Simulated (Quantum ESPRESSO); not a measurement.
## Band-structure run, with input and output: LaN (part 1 of 2)

- system: LaN (P4/nmm, 4 atoms in the cell)
- method: Kohn-Sham DFT of a periodic cell, PBEsol, GBRV 1.5 PBEsol, no spin polarisation (Quantum ESPRESSO 7.5)

The structure derives from a Materials Project entry.

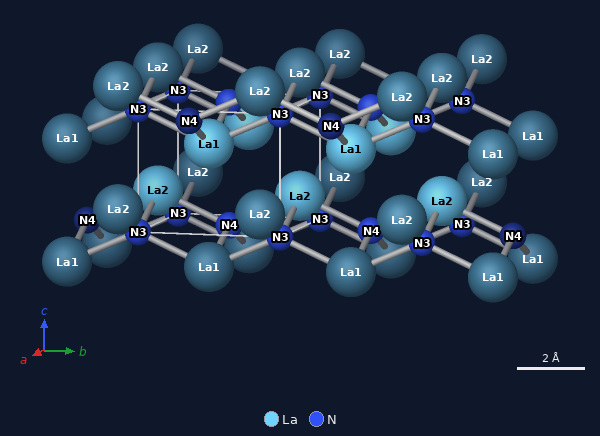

Fig. 1: The structure (ball-and-stick view of the cell of the calculation, repeated 1 × 2 × 1, seen slightly off an axis; neighbours outside the cell are drawn fainter; atoms are numbered from 1 in the order of the input). Near neighbours in the crystal (not all of them lie inside the picture): La has 4 N at 2.44 Å; N has 4 La at 2.44 Å.

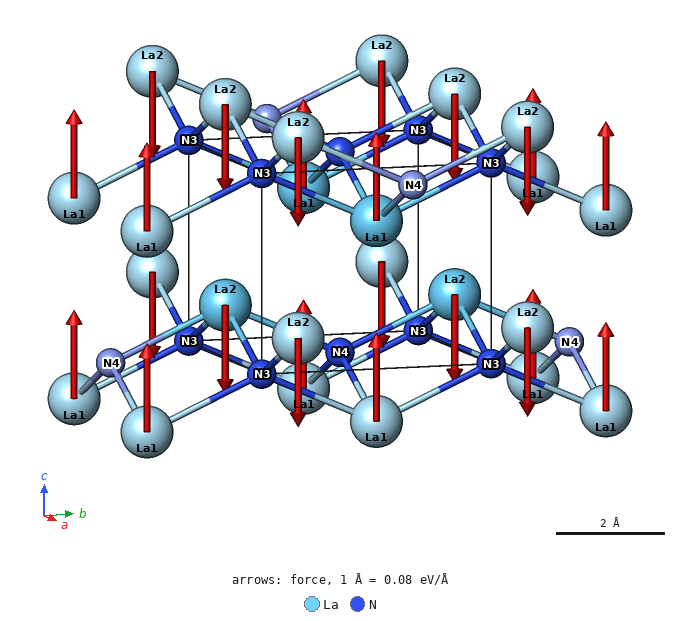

Fig. 2: Forces on the atoms as red arrows (ball-and-stick view of the cell of the calculation, seen slightly off an axis; neighbours outside the cell are drawn fainter; atoms are numbered from 1 in the order of the input). The largest act on La1, La2 (0.13 eV/Å). The geometry is not a stationary point of this energy.

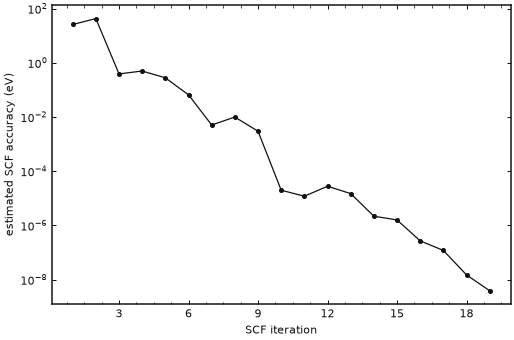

Fig. 3: Convergence of the self-consistent field: estimated SCF accuracy against the iteration. The field takes 19 iterations in all.

The input and output of the run follow.

Input:
```
&CONTROL
  calculation = 'scf'
  prefix = 'pwscf'
  outdir = './tmp'
  pseudo_dir = './pseudo'
  tprnfor = .true.
  tstress = .true.
  disk_io = 'low'
/
&SYSTEM
  ibrav = 0
  celldm(1) = 8
  nat = 4
  ntyp = 2
  ecutwfc = 45
  ecutrho = 360
  nbnd = 24
  occupations = 'smearing'
  smearing = 'fd'
  degauss = 0.00367493
/
&ELECTRONS
  conv_thr = 8d-10
  electron_maxstep = 120
  mixing_beta = 0.5
/
ATOMIC_SPECIES
La   138.9055 la_pbesol_v1.uspp.F.UPF
N     14.0070 n_pbesol_v1.2.uspp.F.UPF
CELL_PARAMETERS alat
  1.0531644475940   0.0000000000000   0.0000000000000
  0.0000000000000   1.0531644475940   0.0000000000000
  0.0000000000000   0.0000000000000   0.8872521630302
ATOMIC_POSITIONS crystal
La     0.0000000000    0.5000000000    0.7385100000
La     0.5000000000    0.0000000000    0.2614900000
N      0.0000000000    0.0000000000    0.0000000000
N      0.5000000000    0.5000000000    0.0000000000
K_POINTS automatic
6 6 7 0 0 0
```

File bands.in:
```
&CONTROL
  calculation = 'bands'
  prefix = 'pwscf'
  outdir = './tmp'
  pseudo_dir = './pseudo'
  disk_io = 'low'
  verbosity = 'high'
/
&SYSTEM
  ibrav = 0
  celldm(1) = 8
  nat = 4
  ntyp = 2
  ecutwfc = 45
  ecutrho = 360
  nbnd = 24
  occupations = 'smearing'
  smearing = 'fd'
  degauss = 0.00367493
/
&ELECTRONS
  conv_thr = 1d-08
  electron_maxstep = 120
  mixing_beta = 0.5
  diago_full_acc = .true.
  startingwfc = 'random'
/
ATOMIC_SPECIES
La   138.9055 la_pbesol_v1.uspp.F.UPF
N     14.0070 n_pbesol_v1.2.uspp.F.UPF
CELL_PARAMETERS alat
  1.0531644475940   0.0000000000000   0.0000000000000
  0.0000000000000   1.0531644475940   0.0000000000000
  0.0000000000000   0.0000000000000   0.8872521630302
ATOMIC_POSITIONS crystal
La     0.0000000000    0.5000000000    0.7385100000
La     0.5000000000    0.0000000000    0.2614900000
N      0.0000000000    0.0000000000    0.0000000000
N      0.5000000000    0.5000000000    0.0000000000
K_POINTS crystal
60
 0.0000000000  0.0000000000  0.0000000000 1
 0.0000000000  0.1000000000  0.0000000000 1
 0.0000000000  0.2000000000  0.0000000000 1
 0.0000000000  0.3000000000  0.0000000000 1
 0.0000000000  0.4000000000  0.0000000000 1
 0.0000000000  0.5000000000  0.0000000000 1
 0.1000000000  0.5000000000  0.0000000000 1
 0.2000000000  0.5000000000  0.0000000000 1
 0.3000000000  0.5000000000  0.0000000000 1
 0.4000000000  0.5000000000  0.0000000000 1
 0.5000000000  0.5000000000  0.0000000000 1
 0.4285714286  0.4285714286  0.0000000000 1
 0.3571428571  0.3571428571  0.0000000000 1
 0.2857142857  0.2857142857  0.0000000000 1
 0.2142857143  0.2142857143  0.0000000000 1
 0.1428571429  0.1428571429  0.0000000000 1
 0.0714285714  0.0714285714  0.0000000000 1
 0.0000000000  0.0000000000  0.0000000000 1
 0.0000000000  0.0000000000  0.0833333333 1
 0.0000000000  0.0000000000  0.1666666667 1
 0.0000000000  0.0000000000  0.2500000000 1
 0.0000000000  0.0000000000  0.3333333333 1
 0.0000000000  0.0000000000  0.4166666667 1
 0.0000000000  0.0000000000  0.5000000000 1
 0.0000000000  0.1000000000  0.5000000000 1
 0.0000000000  0.2000000000  0.5000000000 1
 0.0000000000  0.3000000000  0.5000000000 1
 0.0000000000  0.4000000000  0.5000000000 1
 0.0000000000  0.5000000000  0.5000000000 1
 0.0833333333  0.5000000000  0.5000000000 1
 0.1666666667  0.5000000000  0.5000000000 1
 0.2500000000  0.5000000000  0.5000000000 1
 0.3333333333  0.5000000000  0.5000000000 1
 0.4166666667  0.5000000000  0.5000000000 1
 0.5000000000  0.5000000000  0.5000000000 1
 0.4444444444  0.4444444444  0.5000000000 1
 0.3888888889  0.3888888889  0.5000000000 1
 0.3333333333  0.3333333333  0.5000000000 1
 0.2777777778  0.2777777778  0.5000000000 1
 0.2222222222  0.2222222222  0.5000000000 1
 0.1666666667  0.1666666667  0.5000000000 1
 0.1111111111  0.1111111111  0.5000000000 1
 0.0555555556  0.0555555556  0.5000000000 1
 0.0000000000  0.0000000000  0.5000000000 1
 0.0000000000  0.5000000000  0.0000000000 1
 0.0000000000  0.5000000000  0.0714285714 1
 0.0000000000  0.5000000000  0.1428571429 1
 0.0000000000  0.5000000000  0.2142857143 1
 0.0000000000  0.5000000000  0.2857142857 1
 0.0000000000  0.5000000000  0.3571428571 1
 0.0000000000  0.5000000000  0.4285714286 1
 0.0000000000  0.5000000000  0.5000000000 1
 0.5000000000  0.5000000000  0.0000000000 1
 0.5000000000  0.5000000000  0.0714285714 1
 0.5000000000  0.5000000000  0.1428571429 1
 0.5000000000  0.5000000000  0.2142857143 1
 0.5000000000  0.5000000000  0.2857142857 1
 0.5000000000  0.5000000000  0.3571428571 1
 0.5000000000  0.5000000000  0.4285714286 1
 0.5000000000  0.5000000000  0.5000000000 1
```

Launched with:
```bash
OMP_NUM_THREADS=1 mpirun -n 2 pw.x -nk 2 -in pw.in > pw.out
OMP_NUM_THREADS=1 mpirun -n 2 pw.x -nk 2 -in bands.in > bands.out
```

The program's output:
```
This program is part of the open-source Quantum ESPRESSO suite
     for quantum simulation of materials; please cite
         "P. Giannozzi et al., J. Phys.:Condens. Matter 21 395502 (2009);
         "P. Giannozzi et al., J. Phys.:Condens. Matter 29 465901 (2017);
         "P. Giannozzi et al., J. Chem. Phys. 152 154105 (2020);
          URL
     in publications or presentations arising from this work. More details at

     Message from routine setup:
     using ibrav=0 with symmetry is DISCOURAGED, use correct ibrav instead

     K-points division:     npool     =       2
     Subspace diagonalization in iterative solution of the eigenvalue problem:
     a serial algorithm will be used

     G-vector sticks info
     --------------------
     sticks:   dense  smooth     PW     G-vecs:    dense   smooth      PW
     Sum        2025    1005    301                58099    20515    3373

     Using Slab Decomposition

     bravais-lattice index     =            0
     lattice parameter (alat)  =       8.0000  a.u.
     unit-cell volume          =     503.8594 (a.u.)^3
     number of atoms/cell      =            4
     number of atomic types    =            2
     number of electrons       =        32.00
     number of Kohn-Sham states=           24
     kinetic-energy cutoff     =      45.0000  Ry
     charge density cutoff     =     360.0000  Ry
     scf convergence threshold =      8.0E-10
     mixing beta               =       0.5000
     number of iterations used =            8  plain     mixing
     Exchange-correlation= SLA  PW   PSX  PSC
                           (   1   4  10   8   0   0   0)

     celldm(1)=   8.000000  celldm(2)=   0.000000  celldm(3)=   0.000000
     celldm(4)=   0.000000  celldm(5)=   0.000000  celldm(6)=   0.000000

     crystal axes: (cart. coord. in units of alat)
               a(1) = (   1.053164   0.000000   0.000000 )
               a(2) = (   0.000000   1.053164   0.000000 )
               a(3) = (   0.000000   0.000000   0.887252 )

     reciprocal axes: (cart. coord. in units 2 pi/alat)
               b(1) = (  0.949519  0.000000  0.000000 )
               b(2) = (  0.000000  0.949519  0.000000 )
               b(3) = (  0.000000  0.000000  1.127075 )

     PseudoPot. # 1 for La read from file:
     la_pbesol_v1.uspp.F.UPF
     Pseudo is Ultrasoft + core correction, Zval = 11.0
     Generated by new atomic code, or converted to UPF format
     Using radial grid of  995 points,  8 beta functions with:
                l(1) =   0
                l(2) =   0
                l(3) =   1
                l(4) =   1
                l(5) =   2
                l(6) =   2
                l(7) =   3
                l(8) =   3
     Q(r) pseudized with  8 coefficients,  rinner =    1.700   1.700   1.700
                                                       1.700   1.700   1.700
                                                       1.700

     PseudoPot. # 2 for N  read from file:
     n_pbesol_v1.2.uspp.F.UPF
     Pseudo is Ultrasoft + core correction, Zval =  5.0
     Generated by new atomic code, or converted to UPF format
     Using radial grid of  729 points,  4 beta functions with:
                l(1) =   0
                l(2) =   0
                l(3) =   1
                l(4) =   1
     Q(r) pseudized with  8 coefficients,  rinner =    0.900   0.900   0.900

     atomic species   valence    mass     pseudopotential
     La               11.00   138.90550     La( 1.00)
     N                 5.00    14.00700     N ( 1.00)

     16 Sym. Ops., with inversion, found ( 8 have fractional translation)

   Cartesian axes

     site n.     atom                  positions (alat units)
         1        La     tau(   1) = (   0.0000000   0.5265822   0.6552446  )
         2        La     tau(   2) = (   0.5265822   0.0000000   0.2320076  )
         3        N      tau(   3) = (   0.0000000   0.0000000   0.0000000  )
         4        N      tau(   4) = (   0.5265822   0.5265822   0.0000000  )

     number of k points=    40  Fermi-Dirac smearing, width (Ry)=  0.0037
                       cart. coord. in units 2pi/alat
        k(    1) = (   0.0000000   0.0000000   0.0000000), wk =   0.0079365
        k(    2) = (   0.0000000   0.0000000   0.1610108), wk =   0.0158730
        k(    3) = (   0.0000000   0.0000000   0.3220215), wk =   0.0158730
        k(    4) = (   0.0000000   0.0000000   0.4830323), wk =   0.0158730
        k(    5) = (   0.0000000   0.1582532   0.0000000), wk =   0.0317460
        k(    6) = (   0.0000000   0.1582532   0.1610108), wk =   0.0634921
        k(    7) = (   0.0000000   0.1582532   0.3220215), wk =   0.0634921
        k(    8) = (   0.0000000   0.1582532   0.4830323), wk =   0.0634921
        k(    9) = (   0.0000000   0.3165064   0.0000000), wk =   0.0317460
        k(   10) = (   0.0000000   0.3165064   0.1610108), wk =   0.0634921
        k(   11) = (   0.0000000   0.3165064   0.3220215), wk =   0.0634921
        k(   12) = (   0.0000000   0.3165064   0.4830323), wk =   0.0634921
        k(   13) = (   0.0000000  -0.4747597   0.0000000), wk =   0.0158730
        k(   14) = (   0.0000000  -0.4747597   0.1610108), wk =   0.0317460
        k(   15) = (   0.0000000  -0.4747597   0.3220215), wk =   0.0317460
        k(   16) = (   0.0000000  -0.4747597   0.4830323), wk =   0.0317460
        k(   17) = (   0.1582532   0.1582532   0.0000000), wk =   0.0317460
        k(   18) = (   0.1582532   0.1582532   0.1610108), wk =   0.0634921
        k(   19) = (   0.1582532   0.1582532   0.3220215), wk =   0.0634921
        k(   20) = (   0.1582532   0.1582532   0.4830323), wk =   0.0634921
        k(   21) = (   0.1582532   0.3165064   0.0000000), wk =   0.0634921
        k(   22) = (   0.1582532   0.3165064   0.1610108), wk =   0.1269841
        k(   23) = (   0.1582532   0.3165064   0.3220215), wk =   0.1269841
        k(   24) = (   0.1582532   0.3165064   0.4830323), wk =   0.1269841
        k(   25) = (   0.1582532  -0.4747597   0.0000000), wk =   0.0317460
        k(   26) = (   0.1582532  -0.4747597   0.1610108), wk =   0.0634921
        k(   27) = (   0.1582532  -0.4747597   0.3220215), wk =   0.0634921
        k(   28) = (   0.1582532  -0.4747597   0.4830323), wk =   0.0634921
        k(   29) = (   0.3165064   0.3165064   0.0000000), wk =   0.0317460
        k(   30) = (   0.3165064   0.3165064   0.1610108), wk =   0.0634921
        k(   31) = (   0.3165064   0.3165064   0.3220215), wk =   0.0634921
        k(   32) = (   0.3165064   0.3165064   0.4830323), wk =   0.0634921
        k(   33) = (   0.3165064  -0.4747597   0.0000000), wk =   0.0317460
        k(   34) = (   0.3165064  -0.4747597   0.1610108), wk =   0.0634921
        k(   35) = (   0.3165064  -0.4747597   0.3220215), wk =   0.0634921
        k(   36) = (   0.3165064  -0.4747597   0.4830323), wk =   0.0634921
        k(   37) = (  -0.4747597  -0.4747597   0.0000000), wk =   0.0079365
        k(   38) = (  -0.4747597  -0.4747597   0.1610108), wk =   0.0158730
        k(   39) = (  -0.4747597  -0.4747597   0.3220215), wk =   0.0158730
        k(   40) = (  -0.4747597  -0.4747597   0.4830323), wk =   0.0158730

     Dense  grid:    58099 G-vectors     FFT dimensions: (  54,  54,  45)

     Smooth grid:    20515 G-vectors     FFT dimensions: (  36,  36,  32)

     Check: negative core charge=   -0.000001

     Initial potential from superposition of free atoms

     starting charge      31.9412, renormalised to      32.0000

     negative rho (up, down):  1.500E-01 0.000E+00
     Starting wfcs are   48 randomized atomic wfcs

     Self-consistent Calculation

     iteration #  1     ecut=    45.00 Ry     beta= 0.50
     Davidson diagonalization with overlap
     ethr =  1.00E-02,  avg # of iterations =  2.0

     negative rho (up, down):  1.440E-01 0.000E+00

     total energy              =    -244.09658712 Ry
     estimated scf accuracy    <       1.90459445 Ry

     iteration #  2     ecut=    45.00 Ry     beta= 0.50
     Davidson diagonalization with overlap
     ethr =  5.95E-03,  avg # of iterations =  4.2

     negative rho (up, down):  1.025E-01 0.000E+00

     total energy              =    -244.40490089 Ry
     estimated scf accuracy    <       3.16219527 Ry

     iteration #  3     ecut=    45.00 Ry     beta= 0.50
     Davidson diagonalization with overlap
     ethr =  5.95E-03,  avg # of iterations =  3.9

     negative rho (up, down):  9.980E-02 0.000E+00

     total energy              =    -244.90690675 Ry
     estimated scf accuracy    <       0.02902206 Ry

     iteration #  4     ecut=    45.00 Ry     beta= 0.50
     Davidson diagonalization with overlap
     ethr =  9.07E-05,  avg # of iterations =  5.5

     negative rho (up, down):  9.418E-02 0.000E+00

     total energy              =    -244.92305258 Ry
     estimated scf accuracy    <       0.03703122 Ry

     iteration #  5     ecut=    45.00 Ry     beta= 0.50
     Davidson diagonalization with overlap
     ethr =  9.07E-05,  avg # of iterations =  4.0

     negative rho (up, down):  9.608E-02 0.000E+00

     total energy              =    -244.93362011 Ry
     estimated scf accuracy    <       0.02025109 Ry

     iteration #  6     ecut=    45.00 Ry     beta= 0.50
     Davidson diagonalization with overlap
     ethr =  6.33E-05,  avg # of iterations =  1.2

     negative rho (up, down):  9.544E-02 0.000E+00

     total energy              =    -244.93366634 Ry
     estimated scf accuracy    <       0.00484284 Ry

     iteration #  7     ecut=    45.00 Ry     beta= 0.50
     Davidson diagonalization with overlap
     ethr =  1.51E-05,  avg # of iterations =  3.6

     negative rho (up, down):  9.535E-02 0.000E+00

     total energy              =    -244.93425085 Ry
     estimated scf accuracy    <       0.00037765 Ry

     iteration #  8     ecut=    45.00 Ry     beta= 0.50
     Davidson diagonalization with overlap
     ethr =  1.18E-06,  avg # of iterations = 12.3

     negative rho (up, down):  9.553E-02 0.000E+00

     total energy              =    -244.93454119 Ry
     estimated scf accuracy    <       0.00074849 Ry

     iteration #  9     ecut=    45.00 Ry     beta= 0.50
     Davidson diagonalization with overlap
     ethr =  1.18E-06,  avg # of iterations =  2.0

     negative rho (up, down):  9.586E-02 0.000E+00

     total energy              =    -244.93450838 Ry
     estimated scf accuracy    <       0.00022239 Ry

     iteration # 10     ecut=    45.00 Ry     beta= 0.50
     Davidson diagonalization with overlap
     ethr =  6.95E-07,  avg # of iterations =  3.9

     negative rho (up, down):  9.586E-02 0.000E+00

     total energy              =    -244.93455095 Ry
     estimated scf accuracy    <       0.00000148 Ry

     iteration # 11     ecut=    45.00 Ry     beta= 0.50
     Davidson diagonalization with overlap
     ethr =  4.61E-09,  avg # of iterations =  5.0

     negative rho (up, down):  9.577E-02 0.000E+00

     total energy              =    -244.93455417 Ry
     estimated scf accuracy    <       0.00000085 Ry

     iteration # 12     ecut=    45.00 Ry     beta= 0.50
     Davidson diagonalization with overlap
     ethr =  2.66E-09,  avg # of iterations =  4.6
```

The PBEsol band structure behind this (4 atoms in its input) needed 2 min (wall time) on 2 MPI ranks of Arm Neoverse V1. The host was shared with other jobs.
